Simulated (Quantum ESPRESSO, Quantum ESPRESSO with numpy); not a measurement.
## BN: pressure against V/V0, fitted and tested on a withheld row

System: BN, 1 B and 1 N in the cell, space group F-43m. Cell as run: a = 2.551, b = 2.551, c = 2.551 Å, angles 60.0, 60.0, 60.0°, 2 atoms. From the study “BN: band edges against volume”.

Method: DFT PBEsol, scalar-relativistic, plane waves, GBRV ultrasoft pseudopotentials (Quantum ESPRESSO 7.5). Settings shared by all rows: cutoff 45 Ry, 8×8×8 k-mesh. A parabola through the 5 volumes nearest rest with the conduction minimum at X gives dE_g/dlnV = -1.04 eV at V/V0 = 1, and the pressures give a bulk modulus of 386 GPa there, so the gap moves by 3 meV/GPa. Semilocal functionals usually give gaps that are too small, and light masses that are too light along with them. Without spin–orbit coupling the valence top is threefold; the coupling would split off one band and change the heavy-hole masses.

Symmetry fixes shape and sites; hole masses are thermal values and scatter by a few per cent.

Results; the value marked ? is withheld:

| V/V0 | pressure (GPa) |
| --- | --- |
| 0.88 | 62.14 |
| 0.91 | ? |
| 0.94 | 26.71 |
| 0.96 | 16.97 |
| 0.98 | 8.10 |
| 1 | 0.02 |
| 1.02 | -7.34 |
| 1.04 | -14.04 |
| 1.06 | -20.15 |

Fit the rows given and predict the pressure at V/V0 = 0.91.

**Law.** The bulk modulus is B = −dP/d ln V, and it changes with volume, so the pressure is fitted as a parabola in u = ln(V/0.98). In symbols, P = c0 + c1 u + c2 u², with pressure in GPa.

**Fit.** Least squares on 8 rows gives c0 = 8.0688, c1 = -418.673 and c2 = 772.608.

| V/V0 | u | computed | fit | computed − fit |
| --- | --- | --- | --- | --- |
| 0.88 | -0.10763 | 62.14 | 62.081 | 0.059 |
| 0.94 | -0.041673 | 26.71 | 26.858 | -0.148 |
| 0.96 | -0.020619 | 16.97 | 17.030 | -0.060 |
| 0.98 | 0 | 8.10 | 8.069 | 0.031 |
| 1 | 0.020203 | 0.02 | -0.074 | 0.094 |
| 1.02 | 0.040005 | -7.34 | -7.444 | 0.104 |
| 1.04 | 0.059423 | -14.04 | -14.082 | 0.042 |
| 1.06 | 0.078472 | -20.15 | -20.028 | -0.122 |

At V = 0.98, where u = 0, the slope gives B = −dP/d ln V = 419 GPa. The fit crosses zero pressure at u = 0.02, V = 0.9998.

**Prediction.** At V/V0 = 0.91, u = -0.074108, so the law predicts 43.339 GPa. The computed value is 43.17 GPa, 0.169 below the prediction (0.4 % of it). The row lies between fitted rows, so this is an interpolation. The miss is 1.9 times the rms residual of the fit, 0.091.

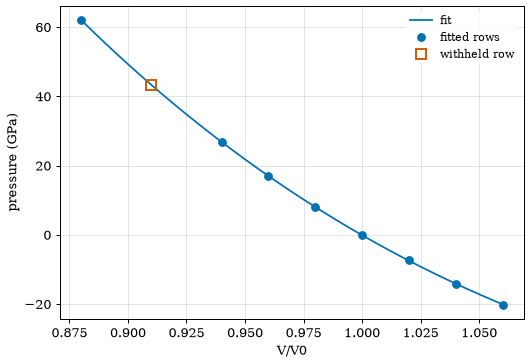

The rows, the fitted law and the withheld row.

Measured cost of this study's runs, whether or not they are used above (Quantum ESPRESSO's pw.x, PBEsol, BN, 2 atoms, cutoff 45 Ry), all on 3 MPI ranks of Intel Xeon at 2.80GHz (Skylake/Cascade Lake), shared host:

| run | k-mesh | dense mesh | runs | wall time |
| --- | --- | --- | --- | --- |
| SCF | 8×8×8 | – | 11 | 2 to 3 s each |
| cell relaxation | 8×8×8 | – | 1 | 6.1 s |
| states at fixed density | 16×16×16 | 16×16×16 | 9 | 3.6 to 5.3 s each |
| bands at fixed density | – | – | 18 | 2.2 to 5 s each |

Each time is that of one step. Some steps read the files of earlier runs, which need not all be listed here.

[Hosts, paths, dates, database ids (printed as entryN), source tags and the programs' standing remarks are cut or masked in the printed files.]
